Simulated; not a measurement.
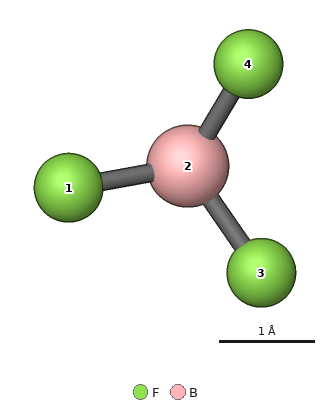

*The structure as given in the input (ball-and-stick view, seen at a tilt; atoms are numbered from 1 in the order of the input).*

Bond lengths as drawn: B–F 1.37 Å.

# Single-point calculation of BF$_{3}$

The run: single-point calculation of BF$_{3}$. Method and program: RHF-CCSD(T), frozen core/def2-TZVPPD.

The input adds 4 ghost centres (basis functions without nuclei or electrons, not drawn) at the places of a partner molecule, so the energy is that in the basis of the pair. The geometry: rigid move from PBE0-D4/def2-TZVP.

## The input
```yaml
crystal:
  periodic: [false, false, false]
  atoms:
    - {symbol: F, position_ang: [1.368268, 0.122585, 1.330485]}
    - {symbol: B, position_ang: [0.035801, 0.005787, 1.042361]}
    - {symbol: F, position_ang: [-0.712967, 1.094872, 1.396446]}
    - {symbol: F, position_ang: [-0.513552, -1.194543, 1.402304]}
basis:
  gaussian:
    orbitals: "def2-TZVPPD.json"
    ghost_atoms:
      - {symbol: N, position_ang: [-0.028493, -0.004609, -0.831036]}
      - {symbol: H, position_ang: [0.362550, 0.857482, -1.197917]}
      - {symbol: H, position_ang: [0.505926, -0.787928, -1.193701]}
      - {symbol: H, position_ang: [-0.989878, -0.089189, -1.146158]}
correlation: {method: ccsd_t}
```

Launch command:
```bash
dft run in.yaml --threads 4 --pin off --events-out ev --progress --plain --max-ram 9574MiB
```

## What the program printed
```
Functional definition: HF
  name "HF"
  cite "Fock, Z. Phys. 61, 126 (1930) doi:10.1007/BF01340294"
  parent pbe
  exchange = exact_x
  correlation = 0
1512 factors; integrals over basis functions are off by at most 1.3e-3 eV
mean field evaluation 1: about -8794.7328 eV, gradient 4.1e1 eV
mean field evaluation 2: about -8794.7335 eV, gradient 4.1e1 eV
mean field evaluation 4: about -8797.3912 eV, gradient 2.1e0 eV
mean field evaluation 8: about -8797.4047 eV, gradient 1.0e-1 eV
mean field evaluation 16: about -8797.4029 eV, gradient 4.5e-1 eV
mean field -8797.40470289 eV, -323.2986597362 hartree, gradient 8.3e-7 eV, S^2 0.000000; 0 other end points of the search recorded, 0 dependent functions left out
4 core orbitals not correlated: weight in the atoms' cores, before any rotation towards them, 1.000 or more for the frozen orbitals, at most 0.000 for the correlated occupied ones
reference -8797.40470289 eV, -323.2986597362 hartree; 12, 12 occupied and 229, 229 virtual orbitals, 1512 factors
second order -23.09770871 eV of doubles, -0.00000000 eV of singles
cycle   1  -22.54881763 eV  change    5.5e-1 eV  update   1.0e-1
cycle   2  -23.00129952 eV  change   -4.5e-1 eV  update   2.9e-2
cycle   3  -23.10882333 eV  change   -1.1e-1 eV  update   1.5e-2
cycle   4  -23.09020011 eV  change    1.9e-2 eV  update   3.7e-3
cycle   5  -23.08524771 eV  change    5.0e-3 eV  update   1.5e-3
cycle   6  -23.08674915 eV  change   -1.5e-3 eV  update   4.9e-4
cycle   7  -23.08670139 eV  change    4.8e-5 eV  update   1.4e-4
cycle   8  -23.08660302 eV  change    9.8e-5 eV  update   4.3e-5
cycle   9  -23.08661129 eV  change   -8.3e-6 eV  update   1.5e-5
perturbative correction -0.71207879 eV, -0.0261684127 hartree
Total energy: -8821.20339297 eV, -324.1732454652 hartree
```

## Results in brief

```json
{"quantity": "outcome", "value": "converged"}
{"quantity": "total energy", "value": "−8821.2034 eV"}
{"quantity": "mean-field energy", "value": "−8797.4047 eV"}
{"quantity": "CCSD correlation", "value": "−23.0866 eV"}
{"quantity": "(T) correction", "value": "−0.7121 eV"}
{"quantity": "T1 diagnostic", "value": "0.014"}
{"quantity": "SCF solution under orbital rotations", "value": "stable"}
{"quantity": "hardware", "value": "4 threads of Arm Neoverse V2, 23 GiB of memory available, shared host"}
{"quantity": "wall time", "value": "62 s (CPU time 4.1 min)"}
{"quantity": "peak memory", "value": "5.3 GiB"}
```
